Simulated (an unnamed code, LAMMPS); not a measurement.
**Gaps and forces of glassy Ca3Al2Si3O12 (120 atoms) up the ladder of functionals**

Aim: see how levels and forces of glassy Ca3Al2Si3O12 (120 atoms) change from semilocal to hybrid functionals, and at what cost.

Calculated with the unnamed code; Kohn-Sham DFT, PBE, PAW (set soft_2), plane waves.

**What experiment says.** X-ray diffraction RDF of grossular glass by Okuno and Marumo (1993), peak assigned to Ca-O (as quoted in “Computer modeling of natural silicate melts: what can we learn from ab   initio simulations”, 2009, arxiv:0907.2530): nearest Ca–O distance 2.4 Å.

### 1. The starting structure

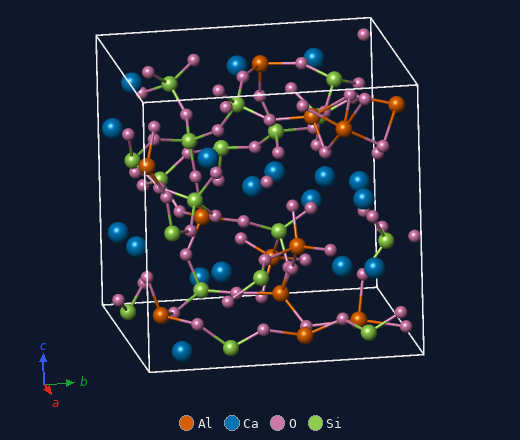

Start, viewed slightly off an axis; aluminium orange, calcium blue, oxygen pink, silicon green.

The cell holds 120 atoms: 12 Al, 18 Ca, 72 O and 18 Si. Its edges and angles: a = 11.471 Å, b = 11.471 Å, c = 11.471 Å, α = 90.0°, β = 90.0°, γ = 90.0°. 120 atoms (12 Al, 18 Ca, 72 O, 18 Si) placed at random at 2.84 g/cm³, melted at 4500 K for 20 ps at fixed volume with the Morse and Coulomb pair potential with partial charges (Pedone, Malavasi, Menziani, Cormack and Segre, J. Phys. Chem. B 110, 11780 (2006)). Quenched from 4500 K to 300 K at 10 K/ps and fixed volume, held 20 ps at zero pressure.

What the set-up can't give: The quench rate of 10 K/ps is many orders above laboratory rates, so the cell is likely richer in defects and strain than a real sample. The starting topology of bonds comes from the classical model, and needn't be the one that DFT or experiment would give. Only the Γ point is sampled, in a cell whose shortest periodic width is 11 Å.

### 2. Making the structure

A classical potential supplies the starting structure, since it reaches far longer times than DFT.

This step: classical MD, Morse and Coulomb pair potential with partial charges (Pedone, Malavasi, Menziani, Cormack and Segre, J. Phys. Chem. B 110, 11780 (2006)) (LAMMPS 22 Jul 2025 - Update 4).

Contents of in.lmp:

```
# melt-quench of Al12Ca18O72Si18
units metal
atom_style charge
boundary p p p
region box block 0 11.6422 0 11.6422 0 11.6422
create_box 4 box
mass 1 26.9815   # Al
mass 2 40.0780   # Ca
mass 3 15.9990   # O
mass 4 28.0850   # Si
create_atoms 1 random 12 787998 NULL overlap 1.5 maxtry 2000
create_atoms 2 random 18 788005 NULL overlap 1.5 maxtry 2000
create_atoms 3 random 72 788012 NULL overlap 1.5 maxtry 2000
create_atoms 4 random 18 788019 NULL overlap 1.5 maxtry 2000
pair_style hybrid/overlay pedone 5.5 coul/long 8.0
pair_coeff * * coul/long
pair_coeff 1 3 pedone 0.361581 1.900442 2.164818 0.9   # Al-O
pair_coeff 2 3 pedone 0.030211 2.241334 2.923245 5   # Ca-O
pair_coeff 3 3 pedone 0.042395 1.379316 3.618701 22   # O-O
pair_coeff 3 4 pedone 0.340554 2.006700 2.100000 1   # Si-O
set type 1 charge 1.8
set type 2 charge 1.2
set type 3 charge -1.2
set type 4 charge 2.4
kspace_style pppm 1.0e-4
neigh_modify delay 0 every 1 check yes
thermo_style custom step time temp pe press density
thermo_modify norm yes
timestep 0.002
thermo 100
min_style cg
minimize 1e-4 1e-4 200 2000
reset_timestep 0
velocity all create 4500 787999 mom yes dist gaussian
# [... 11 lines left out ...]
fix md all nvt temp 4500 300 0.2
run 210000 post no
unfix md
thermo 3333
fix md all npt temp 300 300 0.2 iso 0 0 2
run 10000 post no
unfix md
write_dump all custom glass.dump id type xs ys zs modify sort id
```

On the command line:

```sh
> lmp -in in.lmp -log none -nocite
```

Numbers of over 12 decimals in the logs are rounded to 6 here.

The log of the run:

```text
LAMMPS (22 Jul 2025 - Update 4)
Created orthogonal box = (0 0 0) to (11.6422 11.6422 11.6422)
Created 12 atoms
Created 18 atoms
Created 72 atoms
Created 18 atoms
PPPM initialization ...
  G vector (1/distance) = 0.37621483
  grid = 12 12 12
  estimated relative force accuracy = 7.2508869e-05
   Step          Time           Temp          PotEng         Press         Density
         0   0              0              0.68356897     959582.79      2.8440164
        99   0.198          0             -13.431756     -18201.113      2.8440164
Minimization stats:
  Stopping criterion = energy tolerance
  Energy initial, next-to-last, final =
     0.683568966988714  -13.4304692165625  -13.4317556838884
  Force two-norm initial, final = 365.87364 2.3252095
  Iterations, force evaluations = 99 132
   Step          Time           Temp          PotEng         Press         Density
[... 7 lines left out ...]
      3332   6.664          4788.4973     -12.756035      82420.56       2.8440164
      4998   9.996          4456.4697     -12.849241      97821.853      2.8440164
      6664   13.328         4879.7278     -12.79582       77301.111      2.8440164
      8330   16.66          4601.8342     -12.899553      104200.22      2.8440164
      9996   19.992         4931.5541     -12.794451      96307.43       2.8440164
[... 1 line left out ...]
   Step          Time           Temp          PotEng         Press         Density
[... 12 lines left out ...]
   Step          Time           Temp          PotEng         Press         Density
[... 1 line left out ...]
    223311   446.622        284.81927     -13.540415     -4450.3662      2.9371727
    226644   453.288        256.53548     -13.540318      12455.802      3.0147418
    229977   459.954        297.70115     -13.537662      5161.7422      3.0026491
    231000   462            303.94461     -13.538002     -3136.5091      2.9735689
```

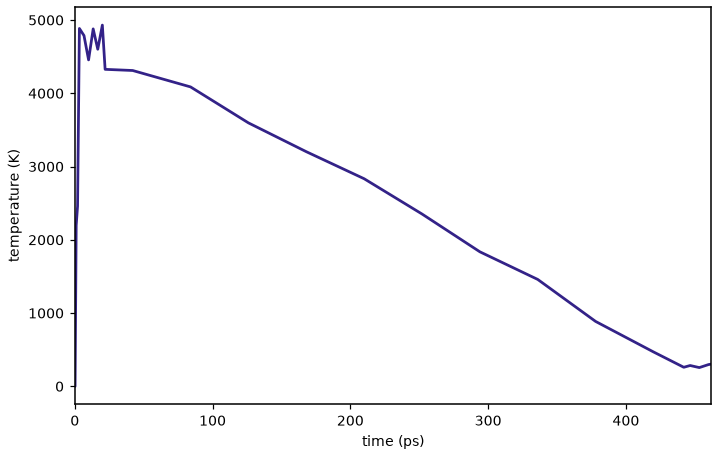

Temperature, plotted against time.

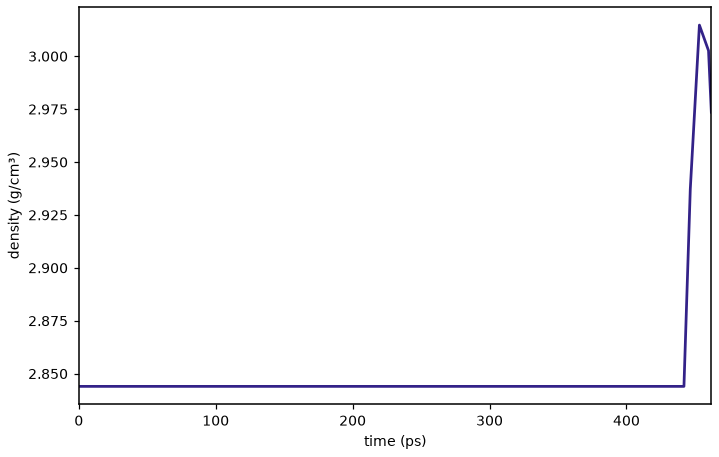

Density, plotted against time.

### 3. Plane-wave single point

This run is the reference for what follows, at a cutoff of 420 eV.

Contents of input.yaml:

```yaml
crystal:
  lattice:
    - [11.47061, 0.0, 0.0]
    - [0.0, 11.47061, 0.0]
    - [0.0, 0.0, 11.47061]
  atoms:
    - { symbol: Al, position: [0.75924, 0.9625, 0.86943] }
    - { symbol: Al, position: [0.76269, 0.58882, 0.36953] }
    - { symbol: Al, position: [0.56952, 0.55593, 0.1484] }
    - { symbol: Al, position: [0.38118, 0.30701, 0.40202] }
    - { symbol: Al, position: [0.6619, 0.82221, 0.05576] }
    - { symbol: Al, position: [0.7892, 0.60483, 0.04433] }
    - { symbol: Al, position: [0.31575, 0.54291, 0.93826] }
    - { symbol: Al, position: [0.87798, 0.74942, 0.82268] }
    - { symbol: Al, position: [0.12804, 0.59968, 0.16956] }
    - { symbol: Al, position: [0.66078, 0.67089, 0.81974] }
    - { symbol: Al, position: [0.97698, 0.01344, 0.75747] }
    - { symbol: Al, position: [0.66313, 0.10422, 0.11976] }
    - { symbol: Ca, position: [0.53318, 0.7332, 0.56046] }
    - { symbol: Ca, position: [0.69882, 0.32208, 0.27541] }
    - { symbol: Ca, position: [0.03986, 0.05755, 0.27476] }
    - { symbol: Ca, position: [0.82556, 0.82385, 0.54509] }
    - { symbol: Ca, position: [0.9067, 0.24711, 0.75464] }
    - { symbol: Ca, position: [0.32842, 0.89135, 0.4808] }
    - { symbol: Ca, position: [0.47522, 0.04744, 0.93871] }
    - { symbol: Ca, position: [0.3123, 0.0777, 0.2886] }
    - { symbol: Ca, position: [0.13646, 0.3353, 0.11243] }
    - { symbol: Ca, position: [0.52659, 0.46942, 0.53932] }
    - { symbol: Ca, position: [0.17134, 0.76215, 0.90662] }
    - { symbol: Ca, position: [0.81445, 0.85935, 0.28394] }
    - { symbol: Ca, position: [0.7905, 0.50834, 0.65741] }
    - { symbol: Ca, position: [0.02841, 0.50575, 0.86013] }
    - { symbol: Ca, position: [0.94652, 0.13089, 0.05502] }
    - { symbol: Ca, position: [0.26938, 0.00766, 0.72128] }
    - { symbol: Ca, position: [0.07244, 0.75792, 0.35791] }
    - { symbol: Ca, position: [0.37174, 0.81521, 0.18195] }
    - { symbol: O, position: [0.97766, 0.44784, 0.67085] }
    - { symbol: O, position: [0.45224, 0.23406, 0.2844] }
    - { symbol: O, position: [0.63138, 0.52083, 0.8091] }
    - { symbol: O, position: [0.39859, 0.58728, 0.6256] }
    - { symbol: O, position: [0.51112, 0.84161, 0.00751] }
    - { symbol: O, position: [0.76809, 0.69727, 0.71235] }
    - { symbol: O, position: [0.16825, 0.54086, 0.59192] }
    - { symbol: O, position: [0.24341, 0.5509, 0.79966] }
    - { symbol: O, position: [0.73161, 0.79837, 0.90866] }
    - { symbol: O, position: [0.95942, 0.81425, 0.9496] }
    - { symbol: O, position: [0.75978, 0.21924, 0.1036] }
    - { symbol: O, position: [0.33583, 0.3044, 0.11658] }
    - { symbol: O, position: [0.15977, 0.94736, 0.98001] }
    - { symbol: O, position: [0.69479, 0.98812, 0.02879] }
    - { symbol: O, position: [0.47652, 0.93596, 0.62085] }
    - { symbol: O, position: [0.36266, 0.89184, 0.85276] }
    - { symbol: O, position: [0.18737, 0.92824, 0.33475] }
    - { symbol: O, position: [0.22191, 0.74625, 0.66322] }
    - { symbol: O, position: [0.94801, 0.92942, 0.14875] }
    - { symbol: O, position: [0.77493, 0.45628, 0.07159] }
    - { symbol: O, position: [0.63162, 0.11331, 0.58516] }
    - { symbol: O, position: [0.38177, 0.45779, 0.37504] }
    - { symbol: O, position: [0.52805, 0.17236, 0.09054] }
    - { symbol: O, position: [0.87723, 0.32243, 0.93111] }
    - { symbol: O, position: [0.393, 0.70177, 0.41163] }
    - { symbol: O, position: [0.87362, 0.06024, 0.874] }
    - { symbol: O, position: [0.04355, 0.15034, 0.44431] }
    - { symbol: O, position: [0.13824, 0.12959, 0.10746] }
    - { symbol: O, position: [0.22494, 0.61691, 0.28602] }
    - { symbol: O, position: [0.63864, 0.63459, 0.03847] }
    - { symbol: O, position: [0.66486, 0.58271, 0.26258] }
    - { symbol: O, position: [0.62639, 0.31563, 0.46553] }
    - { symbol: O, position: [0.4451, 0.4572, 0.92678] }
    - { symbol: O, position: [0.97371, 0.29664, 0.23519] }
    - { symbol: O, position: [0.08641, 0.91386, 0.73076] }
    - { symbol: O, position: [0.01852, 0.42969, 0.43856] }
    - { symbol: O, position: [0.24138, 0.09134, 0.54658] }
    - { symbol: O, position: [0.01613, 0.70322, 0.76053] }
    - { symbol: O, position: [0.40216, 0.28374, 0.55789] }
    - { symbol: O, position: [0.83177, 0.45797, 0.34414] }
    - { symbol: O, position: [0.13368, 0.3312, 0.91962] }
    - { symbol: O, position: [0.86864, 0.69134, 0.37476] }
    - { symbol: O, position: [0.08622, 0.14671, 0.79811] }
    - { symbol: O, position: [0.27347, 0.14192, 0.92198] }
    - { symbol: O, position: [0.33552, 0.00386, 0.10162] }
    - { symbol: O, position: [0.46236, 0.9484, 0.34223] }
    - { symbol: O, position: [0.02114, 0.50659, 0.21834] }
    - { symbol: O, position: [0.45263, 0.12732, 0.71848] }
    [... 36 atom lines left out ...]
    - { symbol: Si, position: [0.44699, 0.78944, 0.89628] }
    - { symbol: Si, position: [0.22731, 0.05517, 0.02765] }
    - { symbol: Si, position: [0.59806, 0.9392, 0.32575] }
    - { symbol: Si, position: [0.55469, 0.03044, 0.67219] }
    - { symbol: Si, position: [0.76877, 0.33709, 0.01047] }
    - { symbol: Si, position: [0.16723, 0.19314, 0.49423] }
kpoints:
  mp_grid: { grid: [1, 1, 1] }
hamiltonian:
  xc: pbe
scf:
  occupations: { method: fixed }
output:
  forces: true
  stress: true
  populations: true
  dos:
    method: { smearing: { sigma: 0.08 } }
    de: 0.1
    projected: { site_lists: { Al: [Al], Ca: [Ca], O: [O], Si: [Si] } }
  eigenvalues: true
  write_density: true
  write_potential: true
  volumetric_format: npy
```

On the command line:

```sh
> dft run input.yaml --threads 6 --pin off --max-ram 102400MiB --backend cuda --events-out ev --progress --plain --runs-dir out
```

The log of the run:

```text
Engine: dft, x86_64-unknown-linux-gnu
Pseudopotentials: kind: paw
Pseudopotential: Al, paw, valence charge 3, recommended cutoff 420 eV (normal), Al.paw
Pseudopotential: Ca, paw, valence charge 10, recommended cutoff 420 eV (normal), Ca.paw
Pseudopotential: O, paw, valence charge 6, recommended cutoff 420 eV (normal), O.paw
Pseudopotential: Si, paw, valence charge 4, recommended cutoff 420 eV (normal), Si.paw
Functional definition: PBE
  parameter kappa = 0.804
  parameter beta = 0.066725
  exchange = pbe_x(kappa = kappa, mu = beta*pi^2/3)
  correlation = pbe_c(beta = beta)
device memory: the entry about to start is reckoned to put 4.7 GiB on a device that reports 78.6 GiB free
GPU FFT provider: cuFFT
GPU libraries: cuBLAS 13.8.2, cuFFT 12.4.0, cuSOLVER 12.3.4
Crystal: 120 atoms, lattice volume = 1509.244 Å³
Basis set: ecut = 420 eV, 29423 PW (Γ), exchange–correlation on 160×160×160 points (8 copies of the dense FFT grid, shifted against one another)
Bands: 480, of which v1, the nominal top of the filled ones, is band 360 counted from 1 (359 counted from 0)
Symmetry: 1 space group operations
Space group: P1 (ITA 1), of the structure as read, at distance tolerance 1.1e-4 Å
k-points: 1
Non-local potential: Al, projectors of the file, l = 0: 2, l = 1: 2, l = 2: 1
Non-local potential: Ca, projectors of the file, l = 0: 3, l = 1: 2, l = 2: 2
Non-local potential: O, projectors of the file, l = 0: 2, l = 1: 2, l = 2: 1
Non-local potential: Si, projectors of the file, l = 0: 2, l = 1: 2, l = 2: 2
PAW form: soft (Blöchl's): semilocal exchange-correlation on the pseudo side does not see the compensation charge
PAW one-centre angular grid: Al, 110 points (default); XC on 64 Gauss nodes
PAW one-centre angular grid: Ca, 110 points (default); XC on 64 Gauss nodes
PAW one-centre angular grid: O, 110 points (default); XC on 64 Gauss nodes
PAW one-centre angular grid: Si, 110 points (default); XC on 64 Gauss nodes
Initial density: superposition of atomic densities (neutral atoms: chi_scale 0, normalization atom), corrected by the library's trained network
Initial wavefunctions: pseudopotential atomic-orbital guess
GPU buffer pool allocated for 512000 grid points (all kernels)
GPU transforms: local potential and band sums: pruned to the plane-wave sphere, on 80×80×80
Functional: x = pbe(κ = 0.804, μ = 0.219515), c = pbe(β = 0.066725)
SCF iter   1: F=—  HF=-91610.849585 eV  |F-HF|=—  |Δ(HF+E_count)|=         —  Δρ=2.03e-3  dr2=6.57e-2  ethr=1.77e-3  ⟨swp⟩=7.0  Hψ=2022  notcnv=0  defer=117
preconditioner: auto → Resta (q_TF=auto, 2.412 Å⁻¹)  ε∞=3.4  [insulator: Δε(μ)=3.456 eV  Ē_g=15.997 eV  n_scr=364 (ndim 8)  ℏωp=25.0 eV  f_vac=0.053  ε∞_Penn≈3.4]
SCF iter   2: F=—  HF=-91610.855083 eV  |F-HF|=—  |Δ(HF+E_count)|=   5.50e-3  Δρ=1.03e-3  dr2=1.40e-2  ethr=9.12e-6  ⟨swp⟩=3.0  Hψ=783  notcnv=0  defer=118
SCF iter   3: F=—  HF=-91610.861374 eV  |F-HF|=—  |Δ(HF+E_count)|=   6.29e-3  Δρ=4.38e-4  dr2=3.82e-3  ethr=1.94e-6  ⟨swp⟩=3.0  Hψ=609  notcnv=0  defer=118
SCF iter   4: F=—  HF=-91610.860742 eV  |F-HF|=—  |Δ(HF+E_count)|=   6.32e-4  Δρ=1.28e-4  dr2=2.60e-4  ethr=5.31e-7  ⟨swp⟩=2.0  Hψ=599  notcnv=0  defer=118
SCF iter   5: F=—  HF=-91610.860845 eV  |F-HF|=—  |Δ(HF+E_count)|=   1.03e-4  Δρ=8.28e-5  dr2=8.86e-5  ethr=3.61e-8  ⟨swp⟩=2.0  Hψ=597  notcnv=0  defer=118
SCF iter   6: F=—  HF=-91610.861822 eV  |F-HF|=—  |Δ(HF+E_count)|=   9.77e-4  Δρ=2.38e-5  dr2=7.59e-6  ethr=1.23e-8  ⟨swp⟩=2.0  Hψ=825  notcnv=0  defer=117
SCF iter   7: F=—  HF=-91610.861828 eV  |F-HF|=—  |Δ(HF+E_count)|=   5.41e-6  Δρ=1.31e-5  dr2=2.24e-6  ethr=1.05e-9  ⟨swp⟩=2.0  Hψ=593  notcnv=0  defer=117
SCF iter   8: F=—  HF=-91610.861828 eV  |F-HF|=—  |Δ(HF+E_count)|=   4.98e-7  Δρ=4.45e-6  dr2=3.04e-7  ethr=3.11e-10  ⟨swp⟩=2.0  Hψ=591  notcnv=0  defer=117
SCF iter   9: F=-91610.861828 eV  HF=-91610.861828 eV  |F-HF|=3.73e-9  |Δ(HF+E_count)|=   2.16e-7  Δρ=2.09e-6  dr2=5.91e-8  ethr=1.39e-11  ⟨swp⟩=23.0  Hψ=4614  notcnv=0
SCF 1 converged in 9 iterations: F = -91610.861828 eV  dr2 = 5.91e-8
  greatest PAW one-centre occupation: 0.995 electrons in one spin orbital (limit 2), on the Ca atom at site 23 (counted from 0), in its partial waves of l = 0
SCF converged after 9 iterations
Free energy (F): -91610.861828 eV
Harris-Foulkes:  -91610.861828 eV  (|F-HF|=3.73e-9)
Internal energy: -91610.861828 eV  (E = F + TS)
E sigma→0 (E₀):  -91610.861828 eV
Fermi energy:    5.911155 eV
--- Per-component energies (eV) ---
  E_band       = -3415.770841
  E_kinetic    = 19003.362711
  E_local      = -43290.730659  (includes V_loc(G=0)·N_el)
  E_nonlocal   = 5165.586269
  E_hartree    = 15388.588266
  E_xc         = -9356.344057
  E_vxc        = -11185.354641  (∫ρ·V_xc dr)
  E_paw        = -41727.423391  (= ΣΔE_a)
  E_vpaw       = -3885.996793  (= ΣTr[D̂ρ^β])
  E_aug_tail   = 0.182246  (compensation charges beyond the density's cutoff)
  E_ewald      = -36794.083214
  E_smearing   = -0.000000  (= −TS)
  E_closure    = -0.000000  (closes the sum)
  Σ components = -91610.861828   (vs F -91610.861828, Δ=0.00e0)
--- Forces (eV/Å), atoms counted from 1 ---
  atom   1  Al    -0.24685994    -1.64751458    -0.60872807
  atom   2  Al    -1.01896983     0.43977442     0.57209956
  atom   3  Al    -0.86135180    -0.82504361     1.99448820
  atom   4  Al     0.37021140     0.16962171    -0.03522356
  atom   5  Al    -0.45337306    -0.32172838     0.33258266
  atom   6  Al    -0.37117041    -0.91264517     0.19318091
  atom   7  Al     0.36661079    -1.64507269     0.11268893
  atom   8  Al    -0.24179121     0.38010202     1.21287068
  atom   9  Al     0.34461393    -1.16872630    -0.40986696
  atom  10  Al     0.48650897     0.76444151     1.51069418
  atom  11  Al    -1.76727805     0.14257555     0.38728796
  atom  12  Al    -1.03160008    -0.53688332     0.89127316
  atom  13  Ca     0.38008419     0.23167611    -0.05413018
  atom  14  Ca     0.00116102     0.53715813     0.87678866
[...]
atom 119  Si    -1.71720245    -1.63448028    -0.77522860
  atom 120  Si    -0.16262309     2.22109317     1.33302485
  max |Σ_I F_I| component: 9.20e-5 eV/Å
--- Stress (GPa, compression-positive) ---
        6.694274       0.605935       1.763846
        0.605936       4.213333       1.799891
        1.763843       1.799894       6.865417
  P = ⅓ Tr σ = 5.9243 GPa (59.243 kbar)
--- Band table (eV) ---
  k-point 0: bands = ["-34.1079", "-33.9120", "-33.7166", "-33.5477", [... 464 levels ...], "13.9779", "14.0113", "14.0706", "14.0851", "14.1279", "14.1529", "14.1627", "14.1948", "14.2102", "14.2895", "14.3136", "14.3493"]
--- Löwdin populations: 120 sites ---
  site symbol       q [e]
     0     Al      1.7263
     1     Al      1.8201
     2     Al      1.6935
[...]
119     Si      2.3066
  spilling = 0.013561 (of n_electrons = 720.000000)
```

Wall time 3.9 s (1 × NVIDIA H100 80GB HBM3 with 6 threads of AMD EPYC 7R13 (Zen 3), shared host); peak memory 1.2 GiB.

Reading the cycles: dr2 is the Hartree energy of the density residual (eV), the measure of convergence; HF is the Harris–Foulkes estimate of the energy, which meets the free energy F at convergence.

That memory is the host's; the program planned up to 4.7 GiB on the GPU.

Numbers from this run:

- free energy: -91610.8618 eV
- free energy per atom: -763.4238 eV/atom
- SCF cycles: 9
- pressure: 5.924 GPa
- r.m.s. force component: 1.269 eV/Å
- longest force: 5.681 eV/Å
- Fermi energy: 5.911 eV
- gap (highest filled to lowest empty level): 3.469 eV
- spilling of the projection: 0.01356

The r.m.s. force component of 1.3 eV/Å and the pressure of 5.9 GPa set the scale for the differences below.

(Part 1 of 4 ends here.)

[Logs are printed without paths, hosts, clocks, repeated set-up lines and the standing remarks that a program may print on its own settings, such as how far it seeks lower states.]

[Hosts, paths, dates, database ids (printed as entryN), source tags and the programs' standing remarks are cut or masked in the printed files.]
